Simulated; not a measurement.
## C₂H₆AlFO: molecular dynamics (part 1 of 3)

System: C₂H₆AlFO.
Method: RKS revPBE-d3bjatm/6-31G*.

The geometry comes from this level: PBE0-D4/def2-TZVP. Figures and captions count atoms from 1; the log counts them from 0 in places.

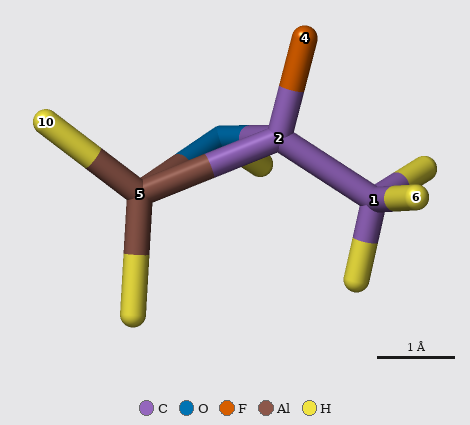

Figure 1. The starting structure (stick view, seen on its broad side; atoms are numbered from 1 in the order of the input). Sticks mark near contacts.

Results in brief

```tsv
quantity	value
outcome	finished
mean temperature over the second half	641 K
trajectory	50 steps, 25 fs
ensemble	nvt_langevin
temperature in the input	1500 K
time step	0.5 fs
potential energy (last step)	−13526.9244 eV
mean-field energy (last step)	−13526.4507 eV
dispersion energy (last step)	−0.4736 eV
SCF solution under orbital rotations (last step)	stable
largest force (length of the vector) (last step)	4.475 eV/Å
dipole moment (last step)	1.92 D
hardware	4 threads of Arm Neoverse V1, 23 GiB of memory available, shared host
wall time	55 s (CPU time 3.4 min)
peak memory	0.14 GiB
```

So short a trajectory is not equilibrated. The logged temperature at the start can lie below the typed one, since it is counted over all degrees of freedom. The mean temperature stays far from the 1500 K of the thermostat over the second half: the run isn't equilibrated.

The input
```yaml
crystal:
  periodic: [false, false, false]
  atoms:
    - {symbol: C, position_ang: [-1.007236, -0.558145, 0.828655]}
    - {symbol: C, position_ang: [-0.278763, 0.512432, 0.080198]}
    - {symbol: O, position_ang: [1.180978, 0.435291, 0.362462]}
    - {symbol: F, position_ang: [-0.690376, 1.733136, 0.537885]}
    - {symbol: Al, position_ang: [0.779649, 0.240707, -1.561014]}
    - {symbol: H, position_ang: [-2.075908, -0.474276, 0.627302]}
    - {symbol: H, position_ang: [-0.680138, -1.548996, 0.508035]}
    - {symbol: H, position_ang: [-0.857550, -0.452211, 1.911678]}
    - {symbol: H, position_ang: [1.405820, -0.133112, 1.109040]}
    - {symbol: H, position_ang: [1.362728, 1.463322, -2.374103]}
    - {symbol: H, position_ang: [0.926195, -1.275047, -2.009540]}
basis:
  gaussian: {orbitals: "6-31G*"}
hamiltonian: {xc: {name: revPBE}, dispersion: d3bjatm}
md: {timestep: 0.5 fs, n_steps: 50, ensemble: nvt_langevin, temperature: 1500, initial_velocities: maxwell_boltzmann, friction: 0.01, seed: 631}
```

Launch command:
```bash
dft run in.yaml --threads 4 --pin off --events-out ev --progress --plain --max-ram 10444MiB
```

Log
```
Functional definition: revPBE
  name "revPBE"
  cite "Zhang & Yang, Phys. Rev. Lett. 80, 890 (1998) doi:10.1103/PhysRevLett.80.890"
  cite "Perdew, Burke & Ernzerhof, Phys. Rev. Lett. 77, 3865 (1996) doi:10.1103/PhysRevLett.77.3865"
  parameter kappa = 1.245
  parameter beta = 0.06672455060314922
  exchange = pbe_x(kappa = kappa, mu = beta*pi^2/3)
  correlation = pbe_c(beta = beta)
1069 factors; their error is unknown
mean field evaluation 1: about -13520.7737 eV, gradient 5.7e1 eV
mean field evaluation 2: about -13509.6156 eV, gradient 9.2e1 eV
mean field evaluation 4: about -13527.5511 eV, gradient 5.6e0 eV
mean field evaluation 8: about -13527.5472 eV, gradient 3.2e-1 eV
mean field evaluation 16: about -13527.5474 eV, gradient 2.2e-5 eV
mean field -13527.54741399 eV, -497.1281981632 hartree, gradient 2.2e-5 eV, S^2 0.000000; 0 other end points of the search recorded, 0 dependent functions left out
the calculation of the forces begins
reference -13527.54746746 eV, -497.1282001283 hartree; 24, 24 occupied and 67, 67 virtual orbitals, 1069 factors
md step     0: t =     0.00 fs  T =  1363.6 K  F+E_penalty+E_count = -13528.05201558 eV  E_kin = 1.938900 eV  (28 SCF iters)
these checks for a lower state are left out or cut short: starts, cluster_reference, orbital_swaps, neighbouring_geometries, increment
1069 factors; their error is unknown
mean field -13527.51354496 eV, -497.1269534991 hartree, gradient 8.0e-6 eV, S^2 0.000000; 0 other end points of the search recorded, 0 dependent functions left out
the calculation of the forces begins
reference -13527.51359838 eV, -497.1269554625 hartree; 24, 24 occupied and 67, 67 virtual orbitals, 1069 factors
md step     1: t =     0.50 fs  T =  1351.0 K  F+E_penalty+E_count = -13528.01737338 eV  E_kin = 1.920901 eV  (32 SCF iters, 3 dispersion substeps)
[... from here on the SCF iterations and repeated set-up lines of each step are left out, up to the last step ...]
md step     2: t =     1.00 fs  T =  1232.9 K  F+E_penalty+E_count = -13527.88518185 eV  E_kin = 1.753067 eV  (32 SCF iters, 3 dispersion substeps)
md step     3: t =     1.50 fs  T =  1130.2 K  F+E_penalty+E_count = -13527.71611265 eV  E_kin = 1.606939 eV  (32 SCF iters, 3 dispersion substeps)
md step     4: t =     2.00 fs  T =  1060.7 K  F+E_penalty+E_count = -13527.57114255 eV  E_kin = 1.508222 eV  (31 SCF iters, 3 dispersion substeps)
md step     5: t =     2.50 fs  T =   978.1 K  F+E_penalty+E_count = -13527.48933649 eV  E_kin = 1.390726 eV  (33 SCF iters, 3 dispersion substeps)
md step     6: t =     3.00 fs  T =   997.9 K  F+E_penalty+E_count = -13527.47868739 eV  E_kin = 1.418806 eV  (31 SCF iters, 3 dispersion substeps)
md step     7: t =     3.50 fs  T =  1040.8 K  F+E_penalty+E_count = -13527.50698513 eV  E_kin = 1.479935 eV  (32 SCF iters, 3 dispersion substeps)
md step     8: t =     4.00 fs  T =  1028.9 K  F+E_penalty+E_count = -13527.54606487 eV  E_kin = 1.462916 eV  (32 SCF iters, 3 dispersion substeps)
md step     9: t =     4.50 fs  T =  1045.3 K  F+E_penalty+E_count = -13527.57310071 eV  E_kin = 1.486235 eV  (32 SCF iters, 3 dispersion substeps)
md step    10: t =     5.00 fs  T =   995.0 K  F+E_penalty+E_count = -13527.57591615 eV  E_kin = 1.414746 eV  (32 SCF iters, 3 dispersion substeps)
md step    11: t =     5.50 fs  T =   917.1 K  F+E_penalty+E_count = -13527.55525110 eV  E_kin = 1.303917 eV  (30 SCF iters, 3 dispersion substeps)
md step    12: t =     6.00 fs  T =   911.5 K  F+E_penalty+E_count = -13527.51123621 eV  E_kin = 1.295981 eV  (31 SCF iters, 3 dispersion substeps)
md step    13: t =     6.50 fs  T =   864.0 K  F+E_penalty+E_count = -13527.44205469 eV  E_kin = 1.228440 eV  (31 SCF iters, 3 dispersion substeps)
md step    14: t =     7.00 fs  T =   823.6 K  F+E_penalty+E_count = -13527.36160115 eV  E_kin = 1.171060 eV  (31 SCF iters, 3 dispersion substeps)
md step    15: t =     7.50 fs  T =   777.6 K  F+E_penalty+E_count = -13527.29681189 eV  E_kin = 1.105612 eV  (33 SCF iters, 3 dispersion substeps)
md step    16: t =     8.00 fs  T =   689.3 K  F+E_penalty+E_count = -13527.27343333 eV  E_kin = 0.980061 eV  (33 SCF iters, 3 dispersion substeps)
md step    17: t =     8.50 fs  T =   744.6 K  F+E_penalty+E_count = -13527.31219980 eV  E_kin = 1.058677 eV  (29 SCF iters, 3 dispersion substeps)
md step    18: t =     9.00 fs  T =   722.5 K  F+E_penalty+E_count = -13527.40068454 eV  E_kin = 1.027320 eV  (32 SCF iters, 3 dispersion substeps)
md step    19: t =     9.50 fs  T =   768.8 K  F+E_penalty+E_count = -13527.51231801 eV  E_kin = 1.093194 eV  (32 SCF iters, 3 dispersion substeps)
md step    20: t =    10.00 fs  T =   835.2 K  F+E_penalty+E_count = -13527.61396316 eV  E_kin = 1.187480 eV  (32 SCF iters, 3 dispersion substeps)
md step    21: t =    10.50 fs  T =   874.3 K  F+E_penalty+E_count = -13527.67092300 eV  E_kin = 1.243117 eV  (32 SCF iters, 3 dispersion substeps)
md step    22: t =    11.00 fs  T =   882.2 K  F+E_penalty+E_count = -13527.66974709 eV  E_kin = 1.254351 eV  (32 SCF iters, 3 dispersion substeps)
md step    23: t =    11.50 fs  T =   854.6 K  F+E_penalty+E_count = -13527.61698308 eV  E_kin = 1.215061 eV  (32 SCF iters, 3 dispersion substeps)
md step    24: t =    12.00 fs  T =   787.2 K  F+E_penalty+E_count = -13527.53087067 eV  E_kin = 1.119220 eV  (32 SCF iters, 3 dispersion substeps)
md step    25: t =    12.50 fs  T =   728.0 K  F+E_penalty+E_count = -13527.43521169 eV  E_kin = 1.035168 eV  (33 SCF iters, 3 dispersion substeps)
md step    26: t =    13.00 fs  T =   682.4 K  F+E_penalty+E_count = -13527.35752610 eV  E_kin = 0.970269 eV  (33 SCF iters, 3 dispersion substeps)
md step    27: t =    13.50 fs  T =   711.7 K  F+E_penalty+E_count = -13527.32146928 eV  E_kin = 1.011936 eV  (32 SCF iters, 3 dispersion substeps)
md step    28: t =    14.00 fs  T =   720.4 K  F+E_penalty+E_count = -13527.33407448 eV  E_kin = 1.024355 eV  (33 SCF iters, 3 dispersion substeps)
md step    29: t =    14.50 fs  T =   754.9 K  F+E_penalty+E_count = -13527.37292389 eV  E_kin = 1.073380 eV  (33 SCF iters, 3 dispersion substeps)
md step    30: t =    15.00 fs  T =   788.6 K  F+E_penalty+E_count = -13527.40106279 eV  E_kin = 1.121282 eV  (33 SCF iters, 3 dispersion substeps)
md step    31: t =    15.50 fs  T =   770.7 K  F+E_penalty+E_count = -13527.39490499 eV  E_kin = 1.095880 eV  (33 SCF iters, 3 dispersion substeps)
md step    32: t =    16.00 fs  T =   746.1 K  F+E_penalty+E_count = -13527.35410821 eV  E_kin = 1.060839 eV  (33 SCF iters, 3 dispersion substeps)
md step    33: t =    16.50 fs  T =   714.5 K  F+E_penalty+E_count = -13527.28716721 eV  E_kin = 1.015920 eV  (32 SCF iters, 3 dispersion substeps)
md step    34: t =    17.00 fs  T =   648.6 K  F+E_penalty+E_count = -13527.19737123 eV  E_kin = 0.922202 eV  (32 SCF iters, 3 dispersion substeps)
md step    35: t =    17.50 fs  T =   602.1 K  F+E_penalty+E_count = -13527.09888242 eV  E_kin = 0.856145 eV  (30 SCF iters, 3 dispersion substeps)
md step    36: t =    18.00 fs  T =   551.9 K  F+E_penalty+E_count = -13527.01402264 eV  E_kin = 0.784728 eV  (31 SCF iters, 3 dispersion substeps)
md step    37: t =    18.50 fs  T =   515.0 K  F+E_penalty+E_count = -13526.95511110 eV  E_kin = 0.732271 eV  (32 SCF iters, 3 dispersion substeps)
md step    38: t =    19.00 fs  T =   483.2 K  F+E_penalty+E_count = -13526.93840901 eV  E_kin = 0.686975 eV  (32 SCF iters, 3 dispersion substeps)
md step    39: t =    19.50 fs  T =   531.5 K  F+E_penalty+E_count = -13526.97408648 eV  E_kin = 0.755753 eV  (33 SCF iters, 3 dispersion substeps)
md step    40: t =    20.00 fs  T =   596.9 K  F+E_penalty+E_count = -13527.03670603 eV  E_kin = 0.848640 eV  (33 SCF iters, 3 dispersion substeps)
md step    41: t =    20.50 fs  T =   696.3 K  F+E_penalty+E_count = -13527.09448983 eV  E_kin = 0.990057 eV  (33 SCF iters, 3 dispersion substeps)
md step    42: t =    21.00 fs  T =   679.8 K  F+E_penalty+E_count = -13527.11743232 eV  E_kin = 0.966558 eV  (32 SCF iters, 3 dispersion substeps)
md step    43: t =    21.50 fs  T =   674.4 K  F+E_penalty+E_count = -13527.08826757 eV  E_kin = 0.958912 eV  (32 SCF iters, 3 dispersion substeps)
md step    44: t =    22.00 fs  T =   634.1 K  F+E_penalty+E_count = -13527.01136049 eV  E_kin = 0.901591 eV  (32 SCF iters, 3 dispersion substeps)
md step    45: t =    22.50 fs  T =   579.2 K  F+E_penalty+E_count = -13526.90880908 eV  E_kin = 0.823513 eV  (32 SCF iters, 3 dispersion substeps)
md step    46: t =    23.00 fs  T =   571.5 K  F+E_penalty+E_count = -13526.82839924 eV  E_kin = 0.812566 eV  (32 SCF iters, 3 dispersion substeps)
md step    47: t =    23.50 fs  T =   556.1 K  F+E_penalty+E_count = -13526.80119151 eV  E_kin = 0.790755 eV  (32 SCF iters, 3 dispersion substeps)
md step    48: t =    24.00 fs  T =   553.8 K  F+E_penalty+E_count = -13526.82920683 eV  E_kin = 0.787367 eV  (32 SCF iters, 3 dispersion substeps)
md step    49: t =    24.50 fs  T =   583.8 K  F+E_penalty+E_count = -13526.87953873 eV  E_kin = 0.830124 eV  (33 SCF iters, 3 dispersion substeps)
these checks for a lower state are left out or cut short: starts, cluster_reference, orbital_swaps, neighbouring_geometries, increment
1069 factors; their error is unknown
mean field -13526.45066134 eV, -497.0878932467 hartree, gradient 1.2e-5 eV, S^2 0.000000; 0 other end points of the search recorded, 0 dependent functions left out
the calculation of the forces begins
reference -13526.45071410 eV, -497.0878951854 hartree; 24, 24 occupied and 67, 67 virtual orbitals, 1069 factors
1069 factors; their error is unknown
mean field evaluation 416: about -13526.5154 eV, gradient 1.1e0 eV
mean field -13526.45066134 eV, -497.0878932467 hartree, gradient 3.5e-5 eV, S^2 0.000000; 1 other end points of the search recorded, 0 dependent functions left out
the calculation of the forces begins
reference -13526.45071410 eV, -497.0878951854 hartree; 24, 24 occupied and 67, 67 virtual orbitals, 1069 factors
md step    50: t =    25.00 fs  T =   601.9 K  F+E_penalty+E_count = -13526.92430210 eV  E_kin = 0.855802 eV  (30 SCF iters, 3 dispersion substeps)
```

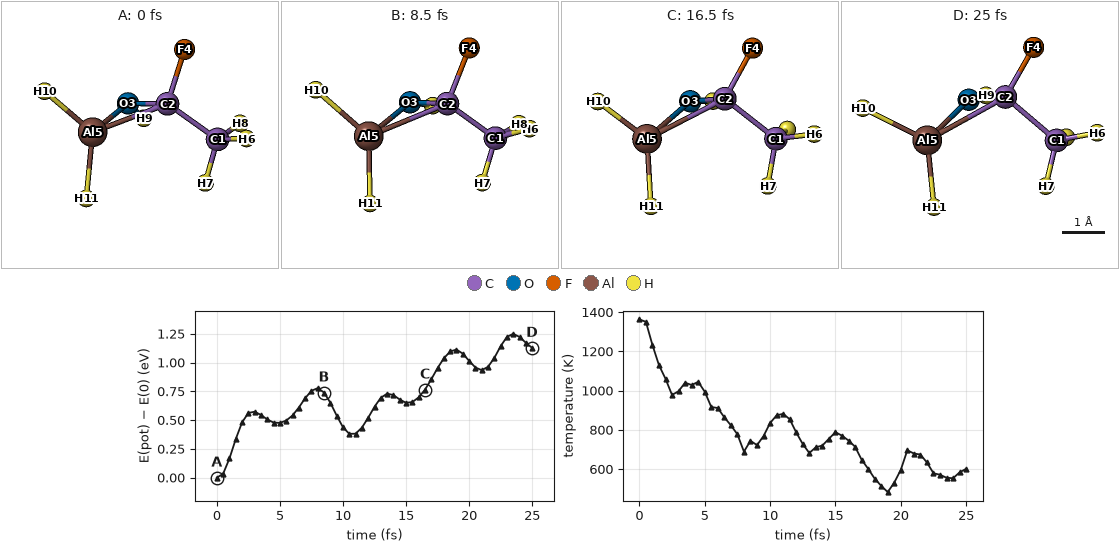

Figure 2. Frames of the molecular dynamics (ball-and-stick, seen at a tilt) above the curves, on which the letters mark them. The trajectory kept here has 51 frames over 25 fs. The temperature starts at 1364 K, ranges from 483 to 1364 K and averages 641 K over the second half. The potential energy ends 1.128 eV above its first value. After an unweighted best fit of the last frame on the first, the root-mean-square displacement is 0.39 Å, and H9 has moved furthest (0.63 Å).

```
Total energy: -13526.92435485 eV, -497.1053011621 hartree
Atom 0 at    -1.119904    -0.431419     0.670946 Å, force     3.965255    -1.589339     1.333788 eV/Å
Atom 1 at    -0.214582     0.759126     0.058344 Å, force    -0.743386    -3.046428     0.192583 eV/Å
Atom 2 at     1.203643     0.456694     0.407994 Å, force     0.243943     0.310073     0.424281 eV/Å
Atom 3 at    -0.721959     1.845457     0.714415 Å, force     0.668486     1.121503    -0.304923 eV/Å
Atom 4 at     0.813853     0.144062    -1.792116 Å, force     0.247415     1.475360     0.950582 eV/Å
Atom 5 at    -2.095946    -0.261214     1.030923 Å, force    -1.764781     0.980303    -0.181826 eV/Å
Atom 6 at    -1.088007    -1.405498     0.105999 Å, force    -0.000422     0.794787     0.077214 eV/Å
Atom 7 at    -0.570676    -0.715886     1.714008 Å, force    -0.814974     0.469630    -1.811602 eV/Å
Atom 8 at     1.470923     0.247759     1.387129 Å, force    -0.933683     0.137294    -1.415040 eV/Å
Atom 9 at     1.954915     1.109722    -2.661620 Å, force    -0.874650    -0.650454     0.665023 eV/Å
Atom 10 at     0.473540    -1.355369    -2.248655 Å, force     0.006796    -0.002729     0.069921 eV/Å
Dipole moment:    -0.017449    -0.261973     0.301869 e Å
```

Trajectory as extended XYZ (Å, eV, eV/Å), 51 frames, from step=0 to step=50
```
11
Properties=species:S:1:pos:R:3:forces:R:3 step=0 time_fs=0.0 energy=-13528.05202 temperature=1363.6
C    -1.0072   -0.5581    0.8287   -0.0693  -0.2177   0.0500
C    -0.2788    0.5124    0.0802   -0.3149  -0.0906  -0.3498
O     1.1810    0.4353    0.3625    0.6731   0.4796  -0.2069
F    -0.6904    1.7331    0.5379   -0.3586   0.8300   0.2461
Al    0.7796    0.2407   -1.5610   -0.0515  -0.0827  -0.4265
H    -2.0759   -0.4743    0.6273   -0.3779   0.0043  -0.0499
H    -0.6801   -1.5490    0.5080    0.0829  -0.3571  -0.0813
H    -0.8576   -0.4522    1.9117    0.0333   0.0277   0.3770
H     1.4058   -0.1331    1.1090    0.2237  -0.5522   0.6617
H     1.3627    1.4633   -2.3741    0.1190   0.2203  -0.1361
H     0.9262   -1.2750   -2.0095    0.0402  -0.2616  -0.0844
11
Properties=species:S:1:pos:R:3:forces:R:3 step=1 time_fs=0.5 energy=-13528.01737 temperature=1351.0
C    -1.0072   -0.5550    0.8239    1.0521   0.0510   1.1282
C    -0.2822    0.5116    0.0790   -0.0464   0.1930  -0.2319
O     1.1796    0.4356    0.3656    0.8450  -0.2366   0.5797
F    -0.6897    1.7367    0.5454   -0.3453   0.6742   0.1387
Al    0.7807    0.2359   -1.5678   -0.0322  -0.0375  -0.3620
H    -2.0406   -0.4603    0.6456   -1.8131   0.0731  -0.3919
H    -0.6831   -1.5336    0.5014    0.1755  -0.7306  -0.1316
H    -0.8738   -0.4433    1.9324    0.1158  -0.0696  -0.3169
H     1.4063   -0.1304    1.1475   -0.0624   0.1433  -0.2782
H     1.3766    1.4661   -2.3785    0.0717   0.1093  -0.0738
H     0.9039   -1.2866   -2.0243    0.0391  -0.1696  -0.0602
11
Properties=species:S:1:pos:R:3:forces:R:3 step=2 time_fs=1.0 energy=-13527.88518 temperature=1232.9
C    -1.0062   -0.5518    0.8199    2.1479   0.2186   2.0135
C    -0.2864    0.5106    0.0774    0.2500   0.4809  -0.1001
O     1.1785    0.4357    0.3684    0.9581  -0.8078   1.2508
F    -0.6892    1.7401    0.5526   -0.3341   0.5250   0.0302
Al    0.7815    0.2306   -1.5750   -0.0078   0.0135  -0.3009
H    -2.0104   -0.4446    0.6620   -3.2353   0.1629  -0.6849
H    -0.6843   -1.5193    0.4924    0.2363  -1.0550  -0.1660
H    -0.8892   -0.4361    1.9526    0.2236  -0.1524  -0.8866
H     1.4067   -0.1293    1.1855   -0.2973   0.7007  -1.1096
H     1.3896    1.4690   -2.3846    0.0196  -0.0066  -0.0091
H     0.8831   -1.2986   -2.0376    0.0391  -0.0799  -0.0373
11
Properties=species:S:1:pos:R:3:forces:R:3 step=3 time_fs=1.5 energy=-13527.71611 temperature=1130.2
C    -1.0041   -0.5484    0.8168    2.9243   0.2180   2.6063
C    -0.2900    0.5094    0.0753    0.5338   0.7705   0.0467
O     1.1777    0.4353    0.3714    1.0186  -1.1903   1.7134
F    -0.6891    1.7431    0.5597   -0.3162   0.3838  -0.0805
Al    0.7826    0.2251   -1.5821    0.0267   0.0773  -0.2584
H    -1.9890   -0.4260    0.6769   -4.3107   0.2459  -0.8878
H    -0.6847   -1.5081    0.4797    0.2336  -1.2420  -0.1563
H    -0.9041   -0.4313    1.9699    0.3563  -0.2148  -1.3022
H     1.4069   -0.1280    1.2200   -0.4654   1.0770  -1.7325
H     1.4039    1.4733   -2.3916   -0.0425  -0.1388   0.0648
H     0.8628   -1.3111   -2.0501    0.0416   0.0134  -0.0134
11
Properties=species:S:1:pos:R:3:forces:R:3 step=4 time_fs=2.0 energy=-13527.57114 temperature=1060.7
C    -1.0015   -0.5446    0.8148    3.1863   0.1012   2.8975
C    -0.2928    0.5079    0.0737    0.7978   1.0641   0.1669
O     1.1772    0.4346    0.3743    1.0475  -1.4287   2.0076
F    -0.6893    1.7460    0.5667   -0.2876   0.2393  -0.1889
Al    0.7842    0.2197   -1.5897    0.0527   0.1440  -0.2130
H    -1.9776   -0.4054    0.6906   -4.8268   0.2886  -0.9894
H    -0.6852   -1.5002    0.4659    0.1778  -1.2942  -0.1067
H    -0.9176   -0.4269    1.9816    0.4973  -0.2630  -1.5413
H     1.4088   -0.1247    1.2501   -0.5885   1.3129  -2.1782
H     1.4197    1.4782   -2.3978   -0.1048  -0.2676   0.1346
H     0.8418   -1.3230   -2.0640    0.0481   0.1034   0.0109
11
Properties=species:S:1:pos:R:3:forces:R:3 step=5 time_fs=2.5 energy=-13527.48934 temperature=978.1
C    -0.9983   -0.5406    0.8140    2.7881  -0.0397   2.9479
C    -0.2952    0.5065    0.0725    1.0385   1.3514   0.2389
O     1.1767    0.4334    0.3767    1.0418  -1.5621   2.1818
F    -0.6898    1.7493    0.5735   -0.2519   0.0967  -0.2889
Al    0.7859    0.2147   -1.5977    0.0585   0.1964  -0.1532
H    -1.9773   -0.3838    0.7037   -4.6384   0.2440  -0.9942
H    -0.6861   -1.4952    0.4519    0.0875  -1.2400  -0.0245
H    -0.9292   -0.4221    1.9882    0.6357  -0.3038  -1.6508
H     1.4082   -0.1198    1.2751   -0.6598   1.4451  -2.4802
H     1.4360    1.4816   -2.4028   -0.1575  -0.3725   0.1889
H     0.8213   -1.3336   -2.0787    0.0574   0.1844   0.0344
```
